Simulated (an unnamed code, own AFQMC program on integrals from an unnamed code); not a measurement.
# CHGe (doublet): AFQMC on the coupled-cluster ladder at scale of all distances = 1.515, cc-pVDZ

Aim: compute CHGe (doublet) with auxiliary-field quantum Monte Carlo on the same integrals as coupled cluster, and set the energies side by side.

Computed with the unnamed code, Gaussian basis, and an in-house AFQMC program on its integrals; all values are calculated. Level: cc-pVDZ, frozen cores.

To be run: PBE (unrestricted); r2SCAN (unrestricted); PBE0 (unrestricted); B3LYP (unrestricted); wB97M-V (unrestricted); B2PLYP (unrestricted); CCSD(T) on UHF; CCSDT(Q) on UHF; Phaseless AFQMC, CISD trial on UHF; Phaseless AFQMC, CID trial on UHF.

12 further runs of the same task are left out: 12 that didn't finish.

### 1 The geometry

The geometry derives from a PBE0/def2-TZVP stationary point (not a proven minimum). All distances are scaled together. No spin-orbit coupling is included. The filled d shell of Ge may be among the frozen orbitals whatever the setting's name suggests; the logs give the count.

3 atoms, charge 0, spin multiplicity 2.

Atoms are counted from 1 here; the program's logs count them from 0.

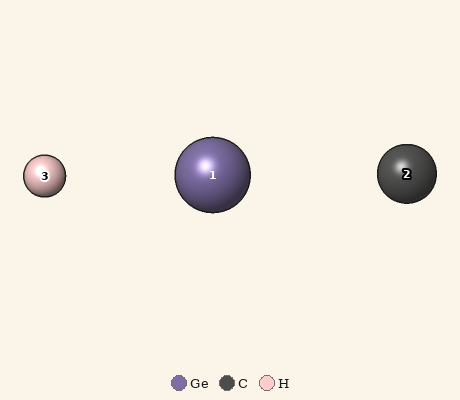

The geometry (germanium purple, carbon dark grey, hydrogen pink); atoms are numbered from 1 in the order of the file.

### 2 PBE (unrestricted)

Contents of in.yaml:

```yaml
crystal:
  periodic: [false, false, false]
  atoms:
    - {symbol: Ge, position_ang: [0.000000, 0.000000, 0.121601]}
    - {symbol: C, position_ang: [0.000000, 0.000000, -2.578289]}
    - {symbol: H, position_ang: [0.000000, 0.000000, 2.456688]}
basis:
  gaussian: {orbitals: cc-pVDZ}
magnetization: {spin_polarized: true, initial_magnetization: 1}
hamiltonian: {xc: {name: PBE}}
output: {orbitals: {seedname: orbitals}}
```

The run is started by

```sh
> dft run in.yaml --threads 1 --pin off --events-out ev --progress --plain --max-ram 1382MiB
```

Standard output:

```text
Functional definition: PBE
  name "PBE"
  cite "Perdew, Burke & Ernzerhof, Phys. Rev. Lett. 77, 3865 (1996) doi:10.1103/PhysRevLett.77.3865"
  parent pbe
  parameter kappa = 0.804
  parameter beta = 0.06672455060314922
  exchange = pbe_x(kappa = kappa, mu = beta*pi^2/3)
  correlation = pbe_c(beta = beta)
504 factors; integrals over basis functions are off by at most 1.3e-3 eV
mean field evaluation 1: about -57540.5691 eV, gradient 3.3e1 eV
mean field evaluation 2: about -57417.0989 eV, gradient 7.2e1 eV
mean field evaluation 4: about -57543.4947 eV, gradient 2.1e1 eV
mean field evaluation 8: about -57550.7977 eV, gradient 3.3e0 eV
mean field evaluation 16: about -57550.9233 eV, gradient 1.4e-2 eV
mean field evaluation 32: about -57527.7834 eV, gradient 5.0e1 eV
mean field evaluation 64: about -57550.9232 eV, gradient 3.5e-2 eV
mean field evaluation 96: about -57550.6342 eV, gradient 1.5e-4 eV
mean field evaluation 128: about -57550.6589 eV, gradient 5.3e-1 eV
mean field evaluation 160: about -57546.9497 eV, gradient 1.5e1 eV
mean field evaluation 192: about -57550.0888 eV, gradient 2.7e0 eV
mean field evaluation 224: about -57550.2244 eV, gradient 7.7e-1 eV
mean field evaluation 256: about -57550.7824 eV, gradient 3.3e-1 eV
mean field -57550.92330664 eV, -2114.9574221020 hartree, gradient 3.6e-6 eV, S^2 1.726825; 19 other end points of the search recorded, 0 dependent functions left out
reference -57550.92333697 eV, -2114.9574232169 hartree; 20, 19 occupied and 26, 27 virtual orbitals, 504 factors
Total energy: -57550.92333697 eV, -2114.9574232169 hartree
```

Run time: 7 s. Hardware: 1 thread of Intel Xeon 6975P-C (Granite Rapids), shared host.

From the report: ⟨S²⟩ of the determinant 1.727 (pure doublet: 0.75). The determinant is far from a pure spin state, so its energy mixes those of several spin states (harmless only where they are near-degenerate, as at dissociation).

### 3 r2SCAN (unrestricted)

in.yaml: that of step 2 with these lines changed.

```diff
@@ -9,3 +9,2 @@
 magnetization: {spin_polarized: true, initial_magnetization: 1}
-hamiltonian: {xc: {name: PBE}}
-output: {orbitals: {seedname: orbitals}}
+hamiltonian: {xc: {name: r2SCAN}}
```

The command is unchanged.

Standard output, cut to the lines that bear on the results:

```text
Functional definition: r2SCAN
  name "r2SCAN"
  cite "Furness, Kaplan, Ning, Perdew & Sun, J. Phys. Chem. Lett. 11, 8208 (2020) doi:10.1021/acs.jpclett.0c02405"
  cite "Furness, Kaplan, Ning, Perdew & Sun, J. Phys. Chem. Lett. 11, 9248 (2020) doi:10.1021/acs.jpclett.0c03077"
  parent r2scan
[...]
504 factors; integrals over basis functions are off by at most 1.3e-3 eV
[...]
mean field -57559.86341692 eV, -2115.2859650953 hartree, gradient 1.4e-5 eV, S^2 2.075551; 18 other end points of the search recorded, 0 dependent functions left out
reference -57559.86342640 eV, -2115.2859654434 hartree; 20, 19 occupied and 26, 27 virtual orbitals, 504 factors
Total energy: -57559.86342640 eV, -2115.2859654434 hartree
```

Wall time 15 s (1 thread of Intel Xeon 6975P-C (Granite Rapids), shared host).

From the report: ⟨S²⟩ of the determinant 2.076 (pure doublet: 0.75). The determinant is far from a pure spin state, so its energy mixes those of several spin states (harmless only where they are near-degenerate, as at dissociation).

### 4 PBE0 (unrestricted)

in.yaml: that of step 3 with these lines changed.

```diff
@@ -9,2 +9,3 @@
 magnetization: {spin_polarized: true, initial_magnetization: 1}
-hamiltonian: {xc: {name: r2SCAN}}
+hamiltonian: {xc: {name: PBE0}}
+output: {orbitals: {seedname: orbitals}}
```

The command is unchanged.

Standard output, cut to the lines that bear on the results:

```text
Functional definition: PBE0
  name "PBE0"
  cite "Adamo & Barone, J. Chem. Phys. 110, 6158 (1999) doi:10.1063/1.478522"
  cite "Perdew, Burke & Ernzerhof, Phys. Rev. Lett. 77, 3865 (1996) doi:10.1103/PhysRevLett.77.3865"
  parent pbe
[...]
504 factors; integrals over basis functions are off by at most 1.3e-3 eV
[...]
mean field -57552.16528800 eV, -2115.0030640754 hartree, gradient 3.1e-5 eV, S^2 1.964607; 13 other end points of the search recorded, 0 dependent functions left out
reference -57552.16531105 eV, -2115.0030649222 hartree; 20, 19 occupied and 26, 27 virtual orbitals, 504 factors
Total energy: -57552.16531105 eV, -2115.0030649222 hartree
```

It took 7 s on 1 thread of Intel Xeon 6975P-C (Granite Rapids), shared host.

From the report: ⟨S²⟩ of the determinant 1.965 (pure doublet: 0.75). The determinant is far from a pure spin state, so its energy mixes those of several spin states (harmless only where they are near-degenerate, as at dissociation).

### 5 B3LYP (unrestricted)

in.yaml: that of step 4 with these lines changed.

```diff
@@ -9,3 +9,2 @@
 magnetization: {spin_polarized: true, initial_magnetization: 1}
-hamiltonian: {xc: {name: PBE0}}
-output: {orbitals: {seedname: orbitals}}
+hamiltonian: {xc: {name: B3LYP}}
```

Launched as before.

Standard output, cut to the lines that bear on the results:

```text
Functional definition: B3LYP
  name "B3LYP"
  cite "Stephens, Devlin, Chabalowski & Frisch, J. Phys. Chem. 98, 11623 (1994) doi:10.1021/j100096a001"
  cite "Becke, Phys. Rev. A 38, 3098 (1988) doi:10.1103/PhysRevA.38.3098"
  cite "Lee, Yang & Parr, Phys. Rev. B 37, 785 (1988) doi:10.1103/PhysRevB.37.785"
  cite "Vosko, Wilk & Nusair, Can. J. Phys. 58, 1200 (1980) doi:10.1139/p80-159"
[...]
504 factors; integrals over basis functions are off by at most 1.3e-3 eV
[...]
mean field -57562.22772780 eV, -2115.3728519172 hartree, gradient 1.2e-5 eV, S^2 1.842605; 15 other end points of the search recorded, 0 dependent functions left out
reference -57562.22793461 eV, -2115.3728595174 hartree; 20, 19 occupied and 26, 27 virtual orbitals, 504 factors
Total energy: -57562.22793461 eV, -2115.3728595174 hartree
```

Run time: 8 s. Hardware: 1 thread of Intel Xeon 6975P-C (Granite Rapids), shared host.

From the report: ⟨S²⟩ of the determinant 1.843 (pure doublet: 0.75). The determinant is far from a pure spin state, so its energy mixes those of several spin states (harmless only where they are near-degenerate, as at dissociation).

### 6 wB97M-V (unrestricted)

in.yaml: that of step 5 with these lines changed.

```diff
@@ -9,2 +9,3 @@
 magnetization: {spin_polarized: true, initial_magnetization: 1}
-hamiltonian: {xc: {name: B3LYP}}
+hamiltonian: {xc: {name: wB97M-V}}
+output: {orbitals: {seedname: orbitals}}
```

Same command.

Standard output, cut to the lines that bear on the results:

```text
Functional definition: wB97M-V
  name "wB97M-V"
  cite "Mardirossian & Head-Gordon, J. Chem. Phys. 144, 214110 (2016) doi:10.1063/1.4952647"
  cite "Becke, J. Chem. Phys. 107, 8554 (1997) doi:10.1063/1.475007"
  cite "Vydrov & Van Voorhis, J. Chem. Phys. 133, 244103 (2010) doi:10.1063/1.3521275"
  # Of w^i u^j: cxij and so on, Table III.
[...]
  gx(w, u) = 1 - cx + cx01*u + cx10*w
  gss(w, u) = css00 + css04*u^4 + css10*w + css20*w^2 + css43*w^4*u^3
  gos(w, u) = cos00 + cos10*w + (cos20 + cos21*u)*w^2 + (cos60 + cos61*u)*w^6
[...]
      + integral(e_c_pw_mod_opposite_spin*gos(b97_w_opposite, b97_u_opposite)) + vv10(b, c)
504 factors; integrals over basis functions are off by at most 1.3e-3 eV
141 factors; integrals over basis functions are off by at most 4.2e-5 eV
[...]
mean field -57556.94859636 eV, -2115.1788474152 hartree, gradient 1.3e-5 eV, S^2 1.931172; 13 other end points of the search recorded, 0 dependent functions left out
reference -57556.94862699 eV, -2115.1788485409 hartree; 20, 19 occupied and 26, 27 virtual orbitals, 504 factors
Total energy: -57556.94862699 eV, -2115.1788485409 hartree
```

Run time: 30 s. Hardware: 1 thread of Intel Xeon 6975P-C (Granite Rapids), shared host.

From the report: ⟨S²⟩ of the determinant 1.931 (pure doublet: 0.75). The determinant is far from a pure spin state, so its energy mixes those of several spin states (harmless only where they are near-degenerate, as at dissociation).

### 7 B2PLYP (unrestricted)

in.yaml: that of step 6 with these lines changed.

```diff
@@ -9,3 +9,3 @@
 magnetization: {spin_polarized: true, initial_magnetization: 1}
-hamiltonian: {xc: {name: wB97M-V}}
-output: {orbitals: {seedname: orbitals}}
+hamiltonian: {xc: {name: B2PLYP}}
+correlation: {electrons: outside_noble_gas}
```

Same command.

Standard output, cut to the lines that bear on the results:

```text
Functional definition: B2PLYP
  name "B2PLYP"
  cite "Grimme, J. Chem. Phys. 124, 034108 (2006) doi:10.1063/1.2148954"
  cite "Becke, Phys. Rev. A 38, 3098 (1988) doi:10.1103/PhysRevA.38.3098"
  cite "Lee, Yang & Parr, Phys. Rev. B 37, 785 (1988) doi:10.1103/PhysRevB.37.785"
[...]
504 factors; integrals over basis functions are off by at most 1.3e-3 eV
[...]
mean field -57547.03085320 eV, -2114.8143770766 hartree, gradient 2.2e-6 eV, S^2 2.111308; 19 other end points of the search recorded, 0 dependent functions left out
15 core orbitals not correlated: weight in the atoms' cores, before any rotation towards them, 1.000 or more for the frozen orbitals, at most 0.000 for the correlated occupied ones
reference -57547.03098449 eV, -2114.8143819015 hartree; 5, 4 occupied and 26, 27 virtual orbitals, 504 factors
second order -4.30615977 eV of doubles, -0.00000000 eV of singles
Total energy: -57548.19364763 eV, -2114.8571089838 hartree
```

Wall time 10 s (1 thread of Intel Xeon 6975P-C (Granite Rapids), shared host).

From the report: ⟨S²⟩ of the determinant 2.111 (pure doublet: 0.75). The determinant is far from a pure spin state, so its energy mixes those of several spin states (harmless only where they are near-degenerate, as at dissociation).

(Continued in part 2 of 2.)
